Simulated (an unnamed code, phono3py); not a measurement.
# SrO (Fm-3m): solver, mesh and scattering choices in phono3py, part 4 of 5

Aim: with force constants in hand, see how mesh, solver, isotopes and boundaries change the conductivity of SrO.

Experimental results on record:
- thermal conductivity 12 W/m/K near room temperature (given in “Combining the AFLOW GIBBS and Elastic Libraries to efficiently and robustly screen thermo-mechanical properties of solids”, 2017, arXiv:1611.05714)
- thermal conductivity 12 W/m/K near room temperature (given in “Predicting the lattice thermal conductivity of solids by solving the Boltzmann transport equation: AFLOW - AAPL an automated, accurate and efficient framework”, 2017, arXiv:1611.05481)

The unnamed code and phono3py 4.10.0; DFT r2SCAN, scalar-relativistic, plane waves, PAW; PAW set soft_1 (the session's first sound run).

So far, κ at 300 K (W/m/K): step 3 (relaxation-time solution) 15.0; step 12 (q-mesh of the transport sums 31×31×31) 14.8; step 14 (boundary mean free path 0.1 micrometre) 7.27; step 15 (boundary mean free path 100 micrometre) 14.9; step 16 (q-mesh of the transport sums 19×19×19, solver LBTE) 15.3.

The database entry behind the starting cell differs from later determinations by our own check (about 0.5 % short), so it need not match the best structure at ambient conditions.

## 17. Adding coherences, third order supercell 3×3×3, supercell 6×6×6

Level of this step: DFT r2SCAN, scalar-relativistic, plane waves, PAW; PAW set soft_1; phono3py on the unnamed code's force constants (phono3py).

Close branches can carry heat by tunnelling between them, which the particle picture leaves out.

phono3py.yaml reads:

```yaml
phono3py:
  version: "4.10.0"
  frequency_unit_conversion_factor: 15.633302
  symmetry_tolerance: 1.00000e-05

physical_unit:
  atomic_mass: "AMU"
  length: "angstrom"

space_group:
  type: "Fm-3m"
  number: 225
  Hall_symbol: "-F 4 2 3"

primitive_matrix:
- [  1.000000000000000,  0.000000000000000,  0.000000000000000 ]
- [  0.000000000000000,  1.000000000000000,  0.000000000000000 ]
- [  0.000000000000000,  0.000000000000000,  1.000000000000000 ]

supercell_matrix:
- [   3,   0,   0 ]
- [   0,   3,   0 ]
- [   0,   0,   3 ]

# [primitive_cell block left out]
unit_cell:
  lattice:
  - [     0.000000000000000,     2.580114853700000,     2.580114853700000 ] # a
  - [     2.580114853700000,     0.000000000000000,     2.580114853700000 ] # b
  - [     2.580114853700000,     2.580114853700000,     0.000000000000000 ] # c
  points:
  - symbol: Sr # 1
    coordinates: [  0.500000000000000,  0.500000000000000,  0.500000000000000 ]
    mass: 87.620000
    reduced_to: 1
  - symbol: O # 2
    coordinates: [  0.000000000000000,  0.000000000000000,  0.000000000000000 ]
    mass: 15.999000
    reduced_to: 2

# [supercell block left out]
phonon_supercell_matrix:
- [   6,   0,   0 ]
- [   0,   6,   0 ]
- [   0,   0,   6 ]

# [phonon_primitive_cell block left out]
# [phonon_supercell block left out]
nac:
  born_effective_charge:
  - # 1 (Sr)
    - [  2.412776631096058,  0.000000000000000,  0.000000000000000 ]
    - [  0.000000000000000,  2.412776631096058,  0.000000000000000 ]
    - [  0.000000000000000,  0.000000000000000,  2.412776631096058 ]
  - # 2 (O)
    - [ -2.412776631096058,  0.000000000000000,  0.000000000000000 ]
    - [  0.000000000000000, -2.412776631096058,  0.000000000000000 ]
    - [  0.000000000000000,  0.000000000000000, -2.412776631096058 ]
  dielectric_constant:
    - [  3.511817046854623,  0.000000000000000,  0.000000000000000 ]
    - [  0.000000000000000,  3.511817046854624,  0.000000000000000 ]
    - [  0.000000000000000,  0.000000000000000,  3.511817046854624 ]
  unit_conversion_factor: 14.399645
```

Command:

```sh
$ phono3py phono3py.yaml --mesh 21 21 21 --br --isotope --tt smm19 --ts 100 150 200 300 400 500 600 800
```

What it wrote:

```text
[banner, memory and clock lines left out]
Rust backend (phonors) using rayon (8 threads).
Running in phono3py.load mode.
Spglib version 2.8.0
----------------------------- General settings -----------------------------
Run mode: conductivity-RTA
HDF5 data compression filter: gzip
Crystal structure was read from "phono3py.yaml".
Supercell (dim): [3 3 3]
Phonon supercell (dim-fc2): [6 6 6]
Primitive matrix:
  [1. 0. 0.]
  [0. 1. 0.]
  [0. 0. 1.]
Spacegroup: Fm-3m (225)
Use -v option to watch primitive cell, unit cell, and supercell structures.
NAC parameters were read from "phono3py.yaml".
fc3 was read from "fc3.hdf5".
fc2 was read from "fc2.hdf5".
----------------------------- Force constants ------------------------------
Max drift of fc3: 0.00000300 (zzz) 0.00000300 (zzz) 0.00000300 (zzz)
Max drift of fc2: -0.00002100 (xx) -0.00002100 (xx)
--------------------------- Calculation settings ---------------------------
Non-analytical term correction (NAC): True
NAC unit conversion factor:  14.39964
BZ integration: Tetrahedron-method
Temperature:  100.0  150.0  200.0  300.0  400.0 ... 800.0
Cutoff frequency: 0.01
Mesh sampling: [ 21 21 21 ]
Generating grid system ... [ 21 21 21 ]
fc3-r2q-transformation over three atoms: True
Optional transport type: SMM19
--------------------------- Phonon calculations ----------------------------
  PRB 50, 13035(R) (1994), PRB 55, 10355 (1997)
  G-cutoff distance: 1.28, Number of G-points: 307, Lambda: 0.25
Running harmonic phonon calculations...
-------------------- Lattice thermal conductivity (RTA) --------------------
Running heat capacity calculations...
Running velocity calculations...
Running isotope scattering calculations with tetrahedron method...
======================= Grid point 0 (1/286) =======================
q-point: ( 0.00  0.00  0.00)
Boundary mean free path (millimeter): 1000.000
Mass variance parameters: 6.10e-05 3.36e-05
Number of triplets: 286
Frequency     group velocity (x, y, z)     |gv|
  -0.008   (   0.000    0.000    0.000)    0.000
  -0.008   (   0.000    0.000    0.000)    0.000
  -0.008   (   0.000    0.000    0.000)    0.000
   6.414   (   0.000    0.000    0.000)    0.000
   6.414   (   0.000    0.000    0.000)    0.000
   6.414   (   0.000    0.000    0.000)    0.000
======================= Grid point 1 (2/286) =======================
q-point: ( 0.05  0.00  0.00)
Boundary mean free path (millimeter): 1000.000
Mass variance parameters: 6.10e-05 3.36e-05
Number of triplets: 891
Frequency     group velocity (x, y, z)     |gv|
   0.561   ( -19.964   19.964   19.964)   34.578
   0.561   ( -19.964   19.964   19.964)   34.578
   0.929   ( -33.376   33.376   33.376)   57.810
   6.455   (  -3.035    3.035    3.035)    5.257
   6.455   (  -3.035    3.035    3.035)    5.257
  14.081   (   1.518   -1.518   -1.518)    2.630
[283 grid points left out]
======================= Grid point 2458 (286/286) =======================
q-point: ( 0.71  0.48  0.24)
Boundary mean free path (millimeter): 1000.000
Mass variance parameters: 6.10e-05 3.36e-05
Number of triplets: 2431
Frequency     group velocity (x, y, z)     |gv|
   4.344   (   0.000    0.277    9.388)    9.392
   4.924   (  -0.000   14.829    1.736)   14.930
   5.106   (   0.000  -12.370   -8.570)   15.049
   8.484   (  -0.000   18.671    1.416)   18.725
   8.615   (   0.000  -15.982    8.570)   18.135
   9.700   (  -0.000    2.961  -17.400)   17.650
=================== End of collection of collisions ===================
----------- Thermal conductivity (W/m-k) with tetrahedron method -----------
#          T(K)        xx         yy         zz         yz         xz         xy
K_intra   100.0      61.822     61.822     61.822      0.000      0.000     -0.000
K_intra   150.0      34.088     34.088     34.088      0.000      0.000     -0.000
K_intra   200.0      23.733     23.733     23.733      0.000      0.000     -0.000
K_intra   300.0      14.978     14.978     14.978      0.000      0.000     -0.000
K_intra   400.0      11.021     11.021     11.021      0.000      0.000     -0.000
K_intra   500.0       8.740      8.740      8.740      0.000      0.000     -0.000
K_intra   600.0       7.250      7.250      7.250      0.000      0.000     -0.000
K_intra   800.0       5.413      5.413      5.413      0.000      0.000     -0.000

K_inter   100.0       0.035      0.035      0.035      0.000      0.000     -0.000
K_inter   150.0       0.057      0.057      0.057      0.000      0.000     -0.000
K_inter   200.0       0.076      0.076      0.076      0.000      0.000     -0.000
K_inter   300.0       0.106      0.106      0.106      0.000     -0.000     -0.000
K_inter   400.0       0.128      0.128      0.128      0.000     -0.000     -0.000
K_inter   500.0       0.147      0.147      0.147      0.000     -0.000     -0.000
K_inter   600.0       0.163      0.163      0.163      0.000     -0.000     -0.000
K_inter   800.0       0.189      0.189      0.189      0.000     -0.000     -0.000

K_TOT     100.0      61.858     61.858     61.858      0.000      0.000     -0.000
K_TOT     150.0      34.145     34.145     34.145      0.000      0.000     -0.000
K_TOT     200.0      23.809     23.809     23.809      0.000      0.000     -0.000
K_TOT     300.0      15.084     15.084     15.084      0.000      0.000     -0.000
K_TOT     400.0      11.149     11.149     11.149      0.000      0.000     -0.000
K_TOT     500.0       8.887      8.887      8.887      0.000      0.000     -0.000
K_TOT     600.0       7.412      7.412      7.412      0.000      0.000     -0.000
K_TOT     800.0       5.601      5.601      5.601      0.000      0.000     -0.000

Thermal conductivity related properties were written into
"kappa-m212121.hdf5".
Summary of calculation was written in "phono3py.yaml".
```

It took 42 s on 8 threads of Intel Xeon Platinum 8375C at 2.90GHz (Ice Lake), shared host; peak memory 0.14 GiB; 4.8 min of CPU time.

This step gave:

| Quantity | Value |
| --- | --- |
| κ at 300 K | 15.08 W/m/K |
| κ xx, yy, zz at 300 K | 15.08, 15.08, 15.08 W/m/K |

W/m/K. Kappa, by row:

| T (K) | xx | yy | zz | yz | xz | xy | intra mean | inter mean |
| --- | --- | --- | --- | --- | --- | --- | --- | --- |
| 100 | 61.86 | 61.86 | 61.86 | 0 | 0 | 0 | 61.82 | 0.0353 |
| 150 | 34.14 | 34.14 | 34.14 | 0 | 0 | 0 | 34.09 | 0.05692 |
| 200 | 23.81 | 23.81 | 23.81 | 0 | 0 | 0 | 23.73 | 0.07615 |
| 300 | 15.08 | 15.08 | 15.08 | 0 | 0 | 0 | 14.98 | 0.1056 |
| 400 | 11.15 | 11.15 | 11.15 | 0 | 0 | 0 | 11.02 | 0.1281 |
| 500 | 8.887 | 8.887 | 8.887 | 0 | 0 | 0 | 8.74 | 0.1467 |
| 600 | 7.412 | 7.412 | 7.412 | 0 | 0 | 0 | 7.25 | 0.1626 |
| 800 | 5.601 | 5.601 | 5.601 | 0 | 0 | 0 | 5.413 | 0.1885 |

κ at 300 K goes from 15.0 in the base run to 15.1 W/(m K).

## 18. Gaussian smearing, third order supercell 3×3×3, supercell 6×6×6

A Gaussian replaces the tetrahedron method for energy conservation; its width must match the mesh.

phono3py.yaml is that of step 17.

Command:

```sh
$ phono3py phono3py.yaml --mesh 21 21 21 --br --isotope --sigma 0.05 --ts 100 300 600
```

What it wrote:

```text
[banner, memory and clock lines left out]
Rust backend (phonors) using rayon (8 threads).
Running in phono3py.load mode.
Spglib version 2.8.0
----------------------------- General settings -----------------------------
Run mode: conductivity-RTA
HDF5 data compression filter: gzip
Crystal structure was read from "phono3py.yaml".
Supercell (dim): [3 3 3]
Phonon supercell (dim-fc2): [6 6 6]
Primitive matrix:
  [1. 0. 0.]
  [0. 1. 0.]
  [0. 0. 1.]
Spacegroup: Fm-3m (225)
Use -v option to watch primitive cell, unit cell, and supercell structures.
NAC parameters were read from "phono3py.yaml".
fc3 was read from "fc3.hdf5".
fc2 was read from "fc2.hdf5".
----------------------------- Force constants ------------------------------
Max drift of fc3: 0.00000300 (zzz) 0.00000300 (zzz) 0.00000300 (zzz)
Max drift of fc2: -0.00002100 (xx) -0.00002100 (xx)
--------------------------- Calculation settings ---------------------------
Non-analytical term correction (NAC): True
NAC unit conversion factor:  14.39964
BZ integration: Smearing=0.05
Temperature:  100.0  300.0  600.0
Cutoff frequency: 0.01
Mesh sampling: [ 21 21 21 ]
Generating grid system ... [ 21 21 21 ]
fc3-r2q-transformation over three atoms: True
--------------------------- Phonon calculations ----------------------------
  PRB 50, 13035(R) (1994), PRB 55, 10355 (1997)
  G-cutoff distance: 1.28, Number of G-points: 307, Lambda: 0.25
Running harmonic phonon calculations...
-------------------- Lattice thermal conductivity (RTA) --------------------
Running heat capacity calculations...
Running velocity calculations...
Running isotope scattering calculations sigma=0.05...
======================= Grid point 0 (1/286) =======================
q-point: ( 0.00  0.00  0.00)
Boundary mean free path (millimeter): 1000.000
Mass variance parameters: 6.10e-05 3.36e-05
Number of triplets: 286
Frequency     group velocity (x, y, z)     |gv|
  -0.008   (   0.000    0.000    0.000)    0.000
  -0.008   (   0.000    0.000    0.000)    0.000
  -0.008   (   0.000    0.000    0.000)    0.000
   6.414   (   0.000    0.000    0.000)    0.000
   6.414   (   0.000    0.000    0.000)    0.000
   6.414   (   0.000    0.000    0.000)    0.000
======================= Grid point 1 (2/286) =======================
q-point: ( 0.05  0.00  0.00)
Boundary mean free path (millimeter): 1000.000
Mass variance parameters: 6.10e-05 3.36e-05
Number of triplets: 891
Frequency     group velocity (x, y, z)     |gv|
   0.561   ( -19.964   19.964   19.964)   34.578
   0.561   ( -19.964   19.964   19.964)   34.578
   0.929   ( -33.376   33.376   33.376)   57.810
   6.455   (  -3.035    3.035    3.035)    5.257
   6.455   (  -3.035    3.035    3.035)    5.257
  14.081   (   1.518   -1.518   -1.518)    2.630
[283 grid points left out]
======================= Grid point 2458 (286/286) =======================
q-point: ( 0.71  0.48  0.24)
Boundary mean free path (millimeter): 1000.000
Mass variance parameters: 6.10e-05 3.36e-05
Number of triplets: 2431
Frequency     group velocity (x, y, z)     |gv|
   4.344   (   0.000    0.277    9.388)    9.392
   4.924   (  -0.000   14.829    1.736)   14.930
   5.106   (   0.000  -12.370   -8.570)   15.049
   8.484   (  -0.000   18.671    1.416)   18.725
   8.615   (   0.000  -15.982    8.570)   18.135
   9.700   (  -0.000    2.961  -17.400)   17.650
=================== End of collection of collisions ===================
----------- Thermal conductivity (W/m-k) for sigma=0.05 -----------
#  T(K)        xx         yy         zz         yz         xz         xy
  100.0      61.952     61.952     61.952      0.000     -0.000     -0.000
  300.0      15.044     15.044     15.044      0.000     -0.000     -0.000
  600.0       7.284      7.284      7.284      0.000     -0.000     -0.000

Thermal conductivity related properties and sigma 0.05
were written into "kappa-m212121-s0.05.hdf5".
Summary of calculation was written in "phono3py.yaml".
```

Run time: 36 s. Hardware: 8 threads; peak memory 0.14 GiB.

Numbers from this step:

```
κ at 300 K            : 15.04 W/m/K
κ xx, yy, zz at 300 K : 15.04, 15.04, 15.04 W/m/K
```

W/m/K. Kappa, by row:

| T (K) | xx | yy | zz | yz | xz | xy |
| --- | --- | --- | --- | --- | --- | --- |
| 100 | 61.95 | 61.95 | 61.95 | 0 | 0 | 0 |
| 300 | 15.04 | 15.04 | 15.04 | 0 | 0 | 0 |
| 600 | 7.284 | 7.284 | 7.284 | 0 | 0 | 0 |

With a width of 0.05 THz κ at 300 K is 15.0 W/(m K), +0.4 % from the tetrahedron value.

## 19. Gaussian smearing, third order supercell 3×3×3, supercell 6×6×6 (run 2)

A Gaussian replaces the tetrahedron method for energy conservation; its width must match the mesh.

phono3py.yaml is that of step 18.

Command:

```sh
$ phono3py phono3py.yaml --mesh 21 21 21 --br --isotope --sigma 0.2 --ts 100 300 600
```

What it wrote:

```text
[banner, memory and clock lines left out]
Rust backend (phonors) using rayon (8 threads).
Running in phono3py.load mode.
Spglib version 2.8.0
----------------------------- General settings -----------------------------
Run mode: conductivity-RTA
HDF5 data compression filter: gzip
Crystal structure was read from "phono3py.yaml".
Supercell (dim): [3 3 3]
Phonon supercell (dim-fc2): [6 6 6]
Primitive matrix:
  [1. 0. 0.]
  [0. 1. 0.]
  [0. 0. 1.]
Spacegroup: Fm-3m (225)
Use -v option to watch primitive cell, unit cell, and supercell structures.
[...]
8.615   (   0.000  -15.982    8.570)   18.135
   9.700   (  -0.000    2.961  -17.400)   17.650
=================== End of collection of collisions ===================
----------- Thermal conductivity (W/m-k) for sigma=0.2 -----------
#  T(K)        xx         yy         zz         yz         xz         xy
  100.0      56.369     56.369     56.369      0.000     -0.000     -0.000
  300.0      13.801     13.801     13.801      0.000     -0.000     -0.000
  600.0       6.688      6.688      6.688      0.000     -0.000     -0.000

Thermal conductivity related properties and sigma 0.2
were written into "kappa-m212121-s0.2.hdf5".
Summary of calculation was written in "phono3py.yaml".
```

Wall time 35 s (8 threads); peak memory 0.14 GiB.

Numbers from this step:

```
κ at 300 K            : 13.8 W/m/K
κ xx, yy, zz at 300 K : 13.8, 13.8, 13.8 W/m/K
```

With a width of 0.2 THz κ at 300 K is 13.8 W/(m K), -7.9 % from the tetrahedron value.

Between step 18 and this run (sigma 0.2 THz) the value for the κ at 300 K moves from 15.0 W/m/K to 13.8 W/m/K (-8 %).

## 20. Two-phonon phase space, third order supercell 3×3×3, supercell 6×6×6

The two-phonon density of states counts the channels open to a mode, without matrix elements.

phono3py.yaml is that of step 19.

Command:

```sh
$ phono3py phono3py.yaml --mesh 23 23 23 --jdos --gp 0 --num-freq-points 80
```

What it wrote:

```text
[banner, memory and clock lines left out]
Rust backend (phonors) using rayon (8 threads).
Running in phono3py.load mode.
Spglib version 2.8.0
----------------------------- General settings -----------------------------
Run mode: jdos
HDF5 data compression filter: gzip
Crystal structure was read from "phono3py.yaml".
Supercell (dim): [3 3 3]
Phonon supercell (dim-fc2): [6 6 6]
Primitive matrix:
  [1. 0. 0.]
  [0. 1. 0.]
  [0. 0. 1.]
Spacegroup: Fm-3m (225)
Use -v option to watch primitive cell, unit cell, and supercell structures.
NAC parameters were read from "phono3py.yaml".
fc3 was read from "fc3.hdf5".
fc2 was read from "fc2.hdf5".
----------------------------- Force constants ------------------------------
Max drift of fc3: 0.00000300 (zzz) 0.00000300 (zzz) 0.00000300 (zzz)
Max drift of fc2: -0.00002100 (xx) -0.00002100 (xx)
--------------------------- Calculation settings ---------------------------
Non-analytical term correction (NAC): True
NAC unit conversion factor:  14.39964
BZ integration: Tetrahedron-method
Cutoff frequency: 0.01
Number of frequency sampling points: 80
Mesh sampling: [ 23 23 23 ]
Generating grid system ... [ 23 23 23 ]
  PRB 50, 13035(R) (1994), PRB 55, 10355 (1997)
  G-cutoff distance: 1.28, Number of G-points: 307, Lambda: 0.25
--------------------------------- Joint DOS ---------------------------------
Running harmonic phonon calculations...
======================= Grid point 0 (1/1) =======================
q-point: ( 0.00  0.00  0.00)
Number of triplets: 364
Frequency
  -0.008
  -0.008
  -0.008
   6.414
   6.414
   6.414
Tetrahedron method is used.
Calculations at 80 frequency points are divided into 8 batches.
1/8: [ 1  2  3  4  5  6  7  8  9 10]
2/8: [11 12 13 14 15 16 17 18 19 20]
3/8: [21 22 23 24 25 26 27 28 29 30]
4/8: [31 32 33 34 35 36 37 38 39 40]
5/8: [41 42 43 44 45 46 47 48 49 50]
6/8: [51 52 53 54 55 56 57 58 59 60]
7/8: [61 62 63 64 65 66 67 68 69 70]
8/8: [71 72 73 74 75 76 77 78 79 80]
JDOS is written into "jdos-m232323-g0.dat".
```

Run time: 3.6 s. Hardware: 8 threads; peak memory 0.14 GiB; 4.5 s of CPU time.

The joint density of states at Gamma has structure finer than the step of the table below, so its rows give means over 2 THz, whole bins alone (the curve runs from 0 to 28.3 THz). Peaks (THz: height): absorption class 0.4: 6.61, 2.1: 5.96, 5.0: 8.74; decay class 9.3: 3.67, 11.5: 4.93, 16.1: 4.70, 20.4: 1.79.

Table of joint density of states at Gamma by frequency; means over each step:

| frequency (THz) | absorption class (1/THz) | decay class (1/THz) |
| --- | --- | --- |
| 2 | 4.24 | 0.0367 |
| 4 | 5.18 | 0.189 |
| 6 | 2.26 | 0.876 |
| 8 | 0.925 | 1.70 |
| 10 | 0.641 | 2.72 |
| 12 | 0.161 | 3.33 |
| 14 | 0.00703 | 2.80 |
| 16 | 0 | 3.24 |
| 18 | 0 | 1.17 |
| 20 | 0 | 1.45 |
| 22 | 0 | 0.287 |
| 24 | 0 | 0.134 |
| 26 | 0 | 0.130 |

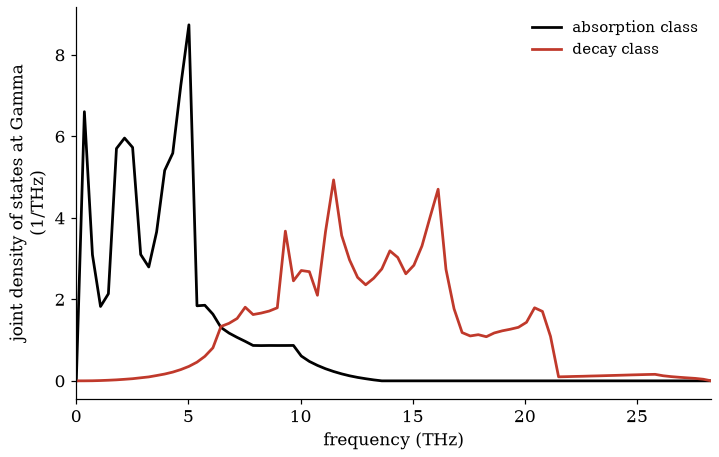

Joint density of states at Gamma against frequency.

[end of part 4 of 5]

[Logs are printed without paths, hosts, clocks, repeated set-up lines and the standing remarks that a program may print on its own settings, such as how far it seeks lower states.]

[Hosts, paths, dates, database ids (printed as entryN), source tags and the programs' standing remarks are cut or masked in the printed files.]

[A step with changed settings may run another functional than the one named; its input shows which.]
